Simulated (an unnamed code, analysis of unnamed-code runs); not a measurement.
**The vacancy V_Br (site 2) in Li6MgBr8 (Fm-3m) at charge 0**

How does the lattice of Li6MgBr8 (Fm-3m) respond to V_Br (site 2) at charge 0, and which states lie at the filling edge? The model is a cell of 120 host atoms with 1 Br taken out.

Program: the unnamed code. Level of theory: plane-wave PAW DFT, PBEsol; relaxation and single points of a defect supercell. Results are calculated unless marked as measured.

### 1. Set-up

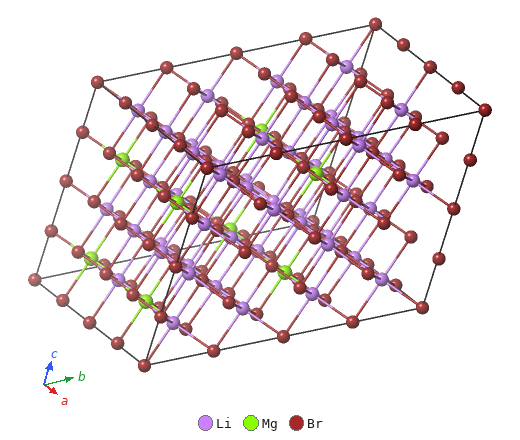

Start, viewed slightly off an axis; lithium purple, magnesium green, bromine red. Bonds to atoms that aren't drawn are left out. Some periodic images of atoms are drawn too.

The cell holds 119 atoms: 48 Li, 8 Mg and 63 Br. Cell: a = 15.340 Å, b = 15.340 Å, c = 15.340 Å, α = 60.0°, β = 60.0°, γ = 60.0°. It derives from Li6MgBr8 (space group Fm-3m). Nearest the centre at fractional (0.375, 0.375, 0.375): Li20 at 2.71 Å, Li33 at 2.71 Å, Li62 at 2.71 Å, Li46 at 2.71 Å, Li94 at 2.71 Å, Li75 at 2.71 Å, Br41 at 3.84 Å, Br12 at 3.84 Å.

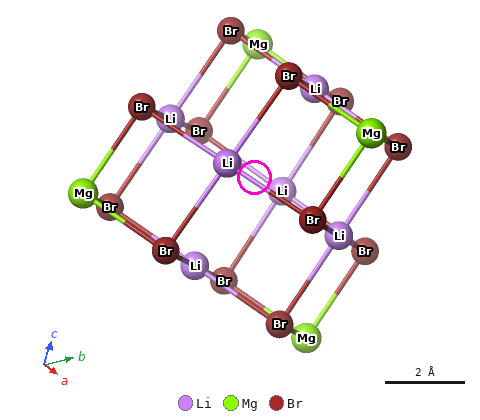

The atoms within 5 Å of the centre. A ring marks the centre wherever it is empty.

Known beforehand: the electronic dielectric constant, 3.52, and the static one, 11.03, from a response run on this crystal (DFPT, PBEsol) at that run's own cell.

The cell's shortest repeat is 15.3 Å.

The run is spin-polarised, with the moment locked to 1 μB.

### 2. Relaxing the atoms, PBEsol

Random displacements of about 0.08 Å break the site symmetry at the start, so that the relaxation can reach a distorted minimum if there is one. Forces are taken at the zone centre alone. The electron count is odd, so at least one spin is unpaired; this run locks the moment at 1 μB.

Input file q0_M1.relax_smeared/input.yaml:

```yaml
crystal:
  lattice:
    - [0.0, 5.42357296, 5.42357296]
    - [5.42357296, 0.0, 5.42357296]
    - [5.42357296, 5.42357296, 0.0]
  atoms:
    - { symbol: Li, position: [0.0, 0.5, 0.0] }
    - { symbol: Li, position: [0.5, 0.0, 0.0] }
    - { symbol: Li, position: [0.0, 0.5, 0.5] }
    - { symbol: Li, position: [0.5, 0.0, 0.5] }
    - { symbol: Li, position: [0.0, 0.0, 0.5] }
    - { symbol: Li, position: [0.5, 0.5, 0.0] }
    - { symbol: Mg, position: [0.0, 0.0, 0.0] }
    - { symbol: Br, position: [0.25, 0.25, 0.25] }
    - { symbol: Br, position: [0.75, 0.75, 0.75] }
    - { symbol: Br, position: [0.24494824, 0.75505176, 0.24494824] }
    - { symbol: Br, position: [0.24494824, 0.75505176, 0.75505176] }
    - { symbol: Br, position: [0.75505176, 0.24494824, 0.24494824] }
    - { symbol: Br, position: [0.75505176, 0.75505176, 0.24494824] }
    - { symbol: Br, position: [0.24494824, 0.24494824, 0.75505176] }
    - { symbol: Br, position: [0.75505176, 0.24494824, 0.75505176] }
  supercell: [2, 2, 2]
  defects: [{ vacancy: 8 }]
basis:
  ecutwfc: 420
  xc_grid: 2
hamiltonian:
  xc: pbesol
kpoints:
  mp_grid: { grid: [1, 1, 1] }
magnetization:
  spin_polarized: true
  initial_magnetization: 1
  spin_locking: { lock_magnetization: hard }
scf:
  occupations: { method: fermi_dirac, width: 0.01 }
  max_iter: 80
output:
  forces: true
  charged_corrections: { epsilon: 3.52, static_epsilon: 11.03 }
relax:
  f_tol: 0.01
  max_steps: 80
  random_displacement: { amplitude: 0.08, seed: 7 }
checkpoint:
  write: "../q0_M1.relax_smeared.run"
  compress: false
  write_wavefunctions: true
  write_every: 100000
```

Launch:

```console
$ dft run input.yaml --threads 4 --pin off --max-ram 7536MiB --backend cpu --events-out ev --progress --plain --runs-dir out
```

Numbers of over 12 decimals in the logs are rounded to 6 here.

The program printed:

```text
[... repeated set-up lines and file paths are left out, and long positions are rounded to six places ...]
Engine: dft, aarch64-unknown-linux-gnu
Pseudopotentials: kind: paw
Pseudopotential: Li, paw, valence charge 3, recommended cutoff 420 eV (normal), Li.paw
Pseudopotential: Mg, paw, valence charge 10, recommended cutoff 420 eV (normal), Mg.paw
Pseudopotential: Br, paw, valence charge 7, recommended cutoff 420 eV (normal), Br.paw
Functional definition: PBEsol
  exchange = pbesol_x
  correlation = pbesol_c
Crystal: 119 atoms, lattice volume = 2552.563 Å³
Basis set: ecut = 420 eV, 49805 PW (Γ), exchange–correlation on 216×216×216 points (8 copies of the dense FFT grid, shifted against one another)
Bands: 452, of which v1, the nominal top of the filled ones, is band 333 counted from 1 (332 counted from 0)
Symmetry: 1 space group operations
k-points: 1
Non-local potential: Li, projectors of the file, l = 0: 3, l = 1: 2, l = 2: 1
Non-local potential: Mg, projectors of the file, l = 0: 3, l = 1: 2, l = 2: 1
Non-local potential: Br, projectors of the file, l = 0: 2, l = 1: 2, l = 2: 2
PAW form: soft (Blöchl's): semilocal exchange-correlation on the pseudo side does not see the compensation charge
PAW frozen core: Mg, regenerated for the run's functional, and the local potential with it (the file was generated under x = pbe(κ = 0.804, μ = 0.219515), c = pbe(β = 0.066725))
PAW frozen core: Br, regenerated for the run's functional, and the local potential with it (the file was generated under x = pbe(κ = 0.804, μ = 0.219515), c = pbe(β = 0.066725))
PAW one-centre angular grid: Li, 110 points (default); XC on 64 Gauss nodes
PAW one-centre angular grid: Mg, 110 points (default); XC on 64 Gauss nodes
PAW one-centre angular grid: Br, 110 points (default); XC on 64 Gauss nodes
Initial density: superposition of atomic densities (chi_scale 0.1, normalization cell, long waves kept (reshape's long-wave potential 0.19 eV rms))
Starting moments: Σ|m| = 1 μB on 119 of 119 sites
Initial wavefunctions: pseudopotential atomic-orbital guess
Functional: x = pbesol(κ = 0.804, μ = 0.123457), c = pbesol(β = 0.046)
SCF iter   1: F=—  HF=-197632.721645 eV  |F-HF|=—  |Δ(HF+E_count)|=         —  Δρ=1.78e-2 (↑1.71e-2 ↓1.78e-2)  dr2=4.47e1  dr2_m=3.23e-2  M=1.000 μB ∫|m|=1.010 μB  β_m=0.30  ethr=3.10e-3  ⟨swp⟩=7.0  Hψ=4110  notcnv=0  defer=184
preconditioner: auto → Resta (q_TF=auto, 2.180 Å⁻¹)  ε∞=3.8  [insulator: Δε(μ)=1.069 eV  Ē_g=8.557 eV  σ=0.010 eV  W_gap=1.00  n_scr=458 (ndim 8)  ℏωp=14.3 eV  f_vac=0.002  D(μ)=0.00/eV (n_scr^D=0)  ε∞_Penn≈3.8]
spin=Collinear: Resta preconditioning applied to the charge; magnetization (m = ρ↑ − ρ↓) channel mixes plain (no charge-response kernel on spin).
SCF iter   2: F=—  HF=-197624.239582 eV  |F-HF|=—  |Δ(HF+E_count)|=    8.48e0  Δρ=1.20e-2 (↑1.14e-2 ↓1.20e-2)  dr2=1.91e1  dr2_m=1.75e-2  M=1.000 μB ∫|m|=1.012 μB  β_m=0.58  ethr=3.10e-3  ⟨swp⟩=3.0  Hψ=1692  notcnv=0  defer=226
SCF iter   3: F=—  HF=-197618.447674 eV  |F-HF|=—  |Δ(HF+E_count)|=    5.79e0  Δρ=2.18e-3 (↑2.12e-3 ↓2.18e-3)  dr2=6.72e-1  dr2_m=3.64e-4  M=1.000 μB ∫|m|=1.030 μB  β_m=0.79  ethr=2.88e-3  ⟨swp⟩=4.0  Hψ=2413  notcnv=0  defer=224
SCF iter   4: F=—  HF=-197618.336402 eV  |F-HF|=—  |Δ(HF+E_count)|=   1.11e-1  Δρ=3.65e-4 (↑3.56e-4 ↓3.65e-4)  dr2=2.32e-2  dr2_m=1.01e-5  M=1.000 μB ∫|m|=1.035 μB  β_m=0.89  ethr=1.01e-4  ⟨swp⟩=3.5  Hψ=1377  notcnv=0  defer=224
SCF iter   5: F=—  HF=-197618.349493 eV  |F-HF|=—  |Δ(HF+E_count)|=   1.31e-2  Δρ=9.92e-5 (↑9.77e-5 ↓9.92e-5)  dr2=2.68e-3  dr2_m=1.68e-6  M=1.000 μB ∫|m|=1.035 μB  β_m=0.95  ethr=3.49e-6  ⟨swp⟩=4.5  Hψ=1092  notcnv=0  defer=224
SCF iter   6: F=—  HF=-197618.350928 eV  |F-HF|=—  |Δ(HF+E_count)|=   1.43e-3  Δρ=2.92e-5 (↑2.92e-5 ↓2.80e-5)  dr2=2.17e-4  dr2_m=8.24e-8  M=1.000 μB ∫|m|=1.035 μB  β_m=0.97  ethr=4.03e-7  ⟨swp⟩=3.5  Hψ=1206  notcnv=0  defer=224
SCF iter   7: F=—  HF=-197618.351140 eV  |F-HF|=—  |Δ(HF+E_count)|=   2.12e-4  Δρ=9.24e-6 (↑9.05e-6 ↓9.24e-6)  dr2=1.81e-5  dr2_m=8.93e-9  M=1.000 μB ∫|m|=1.035 μB  β_m=0.99  ethr=3.26e-8  ⟨swp⟩=2.0  Hψ=1460  notcnv=0  defer=224
SCF iter   8: F=-197618.351164 eV  HF=-197618.351163 eV  |F-HF|=1.04e-6  |Δ(HF+E_count)|=   2.31e-5  Δρ=2.39e-6 (↑2.36e-6 ↓2.39e-6)  dr2=8.69e-7  dr2_m=7.23e-10  M=1.000 μB ∫|m|=1.035 μB  ethr=3.76e-10  ⟨swp⟩=4.0  Hψ=2621  notcnv=0
SCF 1 converged in 8 iterations: F = -197618.351164 eV  dr2 = 8.69e-7
  greatest PAW one-centre occupation: 1.000 electrons in one spin orbital (limit 2), on the Mg atom at site 110 (counted from 0), in its partial waves of l = 0
relax step   1: F+E_penalty+E_count = -197618.35116401 eV  Δ(F+E_penalty+E_count) = +0.000e0 eV  max|allowed force component| = 6.238e-1 eV/Å  Δτ_max = 0.0000 Å  (8 SCF iters, dr2 threshold 2.50e-6 eV, accepted)
[... the SCF cycles and remarks between the steps are left out from here to the last step ...]
relax step   2: F+E_penalty+E_count = -197618.86783730 eV  Δ(F+E_penalty+E_count) = -5.167e-1 eV  max|allowed force component| = 3.386e-1 eV/Å  Δτ_max = 0.1935 Å  (5 SCF iters, dr2 threshold 2.43e-5 eV, accepted)
relax step   3: F+E_penalty+E_count = -197619.25404817 eV  Δ(F+E_penalty+E_count) = -3.862e-1 eV  max|allowed force component| = 2.197e-2 eV/Å  Δτ_max = 0.1110 Å  (5 SCF iters, dr2 threshold 7.16e-6 eV, accepted)
SCF iter   1: F=—  HF=-197619.257805 eV  |F-HF|=—  |Δ(HF+E_count)|=         —  Δρ=2.91e-4 (↑2.67e-4 ↓2.91e-4)  dr2=6.79e-3  dr2_m=6.21e-6  M=1.000 μB ∫|m|=1.035 μB  β_m=0.30  ethr=6.82e-6  ⟨swp⟩=6.0  Hψ=2452  notcnv=0  defer=226
SCF iter   2: F=—  HF=-197619.257296 eV  |F-HF|=—  |Δ(HF+E_count)|=   5.09e-4  Δρ=2.06e-4 (↑1.90e-4 ↓2.06e-4)  dr2=3.36e-3  dr2_m=3.01e-6  M=1.000 μB ∫|m|=1.035 μB  β_m=0.65  ethr=1.02e-6  ⟨swp⟩=1.5  Hψ=1041  notcnv=0  defer=226
SCF iter   3: F=—  HF=-197619.256905 eV  |F-HF|=—  |Δ(HF+E_count)|=   3.91e-4  Δρ=1.87e-5 (↑1.74e-5 ↓1.87e-5)  dr2=4.11e-5  dr2_m=5.95e-8  M=1.000 μB ∫|m|=1.035 μB  β_m=0.81  ethr=5.05e-7  ⟨swp⟩=2.0  Hψ=1234  notcnv=0  defer=226
SCF iter   4: F=—  HF=-197619.257001 eV  |F-HF|=—  |Δ(HF+E_count)|=   9.52e-5  Δρ=4.27e-6 (↑4.09e-6 ↓4.27e-6)  dr2=1.71e-6  dr2_m=1.90e-9  M=1.000 μB ∫|m|=1.035 μB  β_m=0.90  ethr=6.19e-9  ⟨swp⟩=2.0  Hψ=1206  notcnv=0  defer=226
iter 5 did not close the SCF: its close was put off for a magnetic moment that had not settled (scf_convergence_deferred on its scf_iter line)
SCF iter   5: F=-197619.257002 eV  HF=-197619.257002 eV  |F-HF|=5.78e-8  |Δ(HF+E_count)|=   1.24e-6  Δρ=9.46e-7 (↑7.99e-7 ↓9.46e-7)  dr2=6.79e-8  dr2_m=7.05e-10  M=1.000 μB ∫|m|=1.035 μB  β_m=0.95  ethr=1.50e-11  ⟨swp⟩=3.0  Hψ=3155  notcnv=0
SCF iter   6: F=-197619.257002 eV  HF=-197619.257002 eV  |F-HF|=1.08e-9  |Δ(HF+E_count)|=   6.69e-8  Δρ=1.40e-7 (↑1.40e-7 ↓1.38e-7)  dr2=2.85e-9  dr2_m=3.73e-12  M=1.000 μB ∫|m|=1.035 μB  ethr=1.02e-11  ⟨swp⟩=1.0  Hψ=2243  notcnv=0
SCF 4 converged in 6 iterations: F = -197619.257002 eV  dr2 = 2.85e-9
relax step   4: F+E_penalty+E_count = -197619.25700196 eV  Δ(F+E_penalty+E_count) = -2.954e-3 eV  max|allowed force component| = 2.066e-3 eV/Å  Δτ_max = 0.0232 Å  (6 SCF iters, accepted)
NSCF: frozen V_eff on 1 k-points
the search or the solves at the SCF's close may have found levels that the self-consistency loop had missed (the run counts none). By its estimate they hold under 1e-12 electrons; where the run keeps them, the occupations were computed again with them
the band table was solved once a step of the walk had ended and its energy, with any forces and stress, was formed, with the checks that follow a solve (4336 applications of the Hamiltonian). They found nothing against the state; [...]
SCF converged after 6 iterations
Stability checked in part: among states of this total moment the steps that led to this state did not find it unstable. No probe was made; neither looks for a lower state of another moment (fixed_total_moment; see scf.lower_state_search)
Magnetization: 1.0000 μB (333.0000 up, 332.0000 down)
Absolute magnetization: 1.0358 μB (∫|ρ↑−ρ↓|, with the PAW one-centre terms)
Spin contamination: 0.0014 ħ² per cell (⟨S²⟩ above its minimum at these occupations)
Per-site moments (μB) at R_I (Å): [(9.20442283171527e-5, 1.118637), (9.182651158432499e-5, 1.118247), (9.199235212475752e-5, 1.118551), [... 116 left out ...]
Free energy (F): -197619.257002 eV
Harris-Foulkes:  -197619.257002 eV  (|F-HF|=1.08e-9)
Internal energy: -197619.257002 eV  (E = F + TS)
E sigma→0 (E₀):  -197619.257002 eV
Fermi energy:    6.239416 (↑ 6.399822, ↓ 4.499356) eV
--- Per-component energies (eV) ---
  E_band       = -7996.667449
  E_kinetic    = 10108.771303
  E_local      = -34469.962964  (includes V_loc(G=0)·N_el)
  E_nonlocal   = 3629.588115
  E_hartree    = 10908.272284
  E_xc         = -17265.421830
  E_vxc        = -7564.891528  (∫ρ·V_xc dr)
  E_paw        = -141971.533288  (= ΣΔE_a)
  E_vpaw       = -1516.717822  (= ΣTr[D̂ρ^β])
  E_aug_tail   = 0.000703  (compensation charges beyond the density's cutoff)
  E_ewald      = -28565.255254
  E_core_change = 6.283929  (= ΣΔE_core)
  E_smearing   = -0.000000  (= −TS)
  E_closure    = 0.000000  (closes the sum)
  Σ components = -197619.257002   (vs F -197619.257002, Δ=0.00e0)
--- Forces (eV/Å), atoms counted from 1 ---
  atom   1  Li    -0.00034651    -0.00049865    -0.00008453
  atom   2  Li    -0.00146419     0.00021407    -0.00007488
  [... 7 atoms left out ...]
  atom  10  Br    -0.00042965    -0.00038617     0.00013537
  [... 9 atoms left out ...]
  atom  20  Li     0.00058692     0.00050069     0.00052459
  [... 3 atoms left out ...]
  atom  24  Br    -0.00006610    -0.00032703    -0.00010136
  [... 2 atoms left out ...]
  atom  27  Br    -0.00002137     0.00037772     0.00022746
  [... 5 atoms left out ...]
  atom  33  Li    -0.00006281     0.00100528    -0.00064456
  [... 9 atoms left out ...]
  atom  43  Br     0.00008528    -0.00018146    -0.00030897
  [... 2 atoms left out ...]
  atom  46  Li     0.00192074    -0.00059358    -0.00023117
  [... 15 atoms left out ...]
  atom  62  Li    -0.00059239    -0.00000215     0.00065603
  [... 12 atoms left out ...]
  atom  75  Li    -0.00051608    -0.00153257     0.00035295
  [... 18 atoms left out ...]
  atom  94  Li     0.00043734    -0.00001135    -0.00149254
  [... 25 atoms left out ...]
  max |Σ_I F_I| component: 8.14e-6 eV/Å
--- Band table (eV) ---
  k-point 0 ↑: bands = ["-71.4471", "-71.4469", "-71.4465", "-71.4464", [... 444 left out ...] "11.0728", "11.0728", "11.1778", "11.1778"]
  k-point 0 ↓: bands = ["-71.4471", "-71.4469", "-71.4466", "-71.4465", [... 444 left out ...] "11.0778", "11.0779", "11.1847", "11.1847"]
--- Relaxed structure (4 steps of the walk, 4 accepted, 0 SCFs on fresh bases) ---
  F+E_penalty+E_count = -197619.25700196 eV   max|allowed force component| = 2.066e-3 eV/Å
  atoms:
    - { symbol: Li, position: [-0.000196, 0.250215, 0.000114] }
    - { symbol: Li, position: [0.249767, 0.000277, 0.000106] }
    [... 7 atoms left out ...]
    - { symbol: Br, position: [0.123997, 0.377538, 0.377374] }
    [... 9 atoms left out ...]
    - { symbol: Li, position: [0.250930, 0.251326, 0.498892] }
    [... 3 atoms left out ...]
    - { symbol: Br, position: [0.124066, 0.377498, 0.621234] }
    [... 2 atoms left out ...]
    - { symbol: Br, position: [0.377109, 0.377507, 0.621267] }
    [... 5 atoms left out ...]
    - { symbol: Li, position: [0.250890, 0.499215, 0.251125] }
    [... 9 atoms left out ...]
    - { symbol: Br, position: [0.124057, 0.621407, 0.377355] }
    [... 2 atoms left out ...]
    - { symbol: Li, position: [0.251221, 0.498846, 0.498706] }
    [... 15 atoms left out ...]
    - { symbol: Li, position: [0.498564, 0.251404, 0.251355] }
    [... 12 atoms left out ...]
    - { symbol: Li, position: [0.498726, 0.251228, 0.499129] }
    [... 18 atoms left out ...]
    - { symbol: Li, position: [0.498846, 0.499126, 0.251068] }
    [... 25 atoms left out ...]
```

The job ended after 5.9 min (4 threads of Arm Neoverse V1, shared host; peak memory 6.1 GiB; 23 min of CPU time).

Step by step:

```
step  energy less that of the first step (eV)  largest force component (eV/Å)
   1                                   0.0000                          0.6238
   2                                  -0.5167                          0.3386
   3                                  -0.9029                          0.0220
   4                                  -0.9058                          0.0021
```

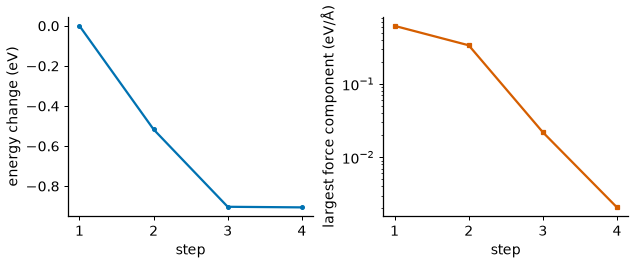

Energy and largest force along the relaxation.

The atoms that moved most (Å, from the sites as typed, ahead of the random displacement, the mean shift of all atoms taken out):

```csv
atom,dx,dy,dz,length
Li46,-0.030,0.000,0.000,0.030
Li62,0.027,0.000,-0.001,0.027
Br12,0.017,0.017,-0.005,0.025
Br44,-0.017,-0.005,-0.017,0.025
Br73,0.017,-0.017,0.004,0.024
Br24,-0.017,0.005,0.017,0.024
Li20,-0.001,-0.001,0.024,0.024
Br70,-0.005,-0.016,-0.017,0.024
```

The largest force component ends at 0.0021 eV/Å, within the tolerance of 0.01 eV/Å. The energy fell by 0.91 eV, counted from the randomly displaced start.

Neighbours of the ideal centre at the end:

| atom | distance (Å) |
| --- | --- |
| Li62 | 2.682 |
| Li46 | 2.685 |
| Li20 | 2.687 |
| Li75 | 2.689 |
| Li94 | 2.690 |
| Li33 | 2.690 |
| Br73 | 3.809 |
| Br12 | 3.810 |
| Br14 | 3.810 |
| Br69 | 3.810 |
| Br70 | 3.811 |
| Br26 | 3.812 |
| Br10 | 3.813 |
| Br41 | 3.813 |
| Br27 | 3.814 |
| Br24 | 3.814 |

(Part 1 of 2 ends here.)

[Logs are printed without paths, hosts, clocks, repeated set-up lines and the standing remarks that a program may print on its own settings, such as how far it seeks lower states.]

[Hosts, paths, dates, database ids (printed as entryN), source tags and the programs' standing remarks are cut or masked in the printed files.]

[A defect's name tells the site on which it was built; relaxed atoms can leave that site.]

[For some hosts the program warned that the k-mesh of the response run may be too coarse for force constants and the static dielectric constant; such warnings are not shown here.]
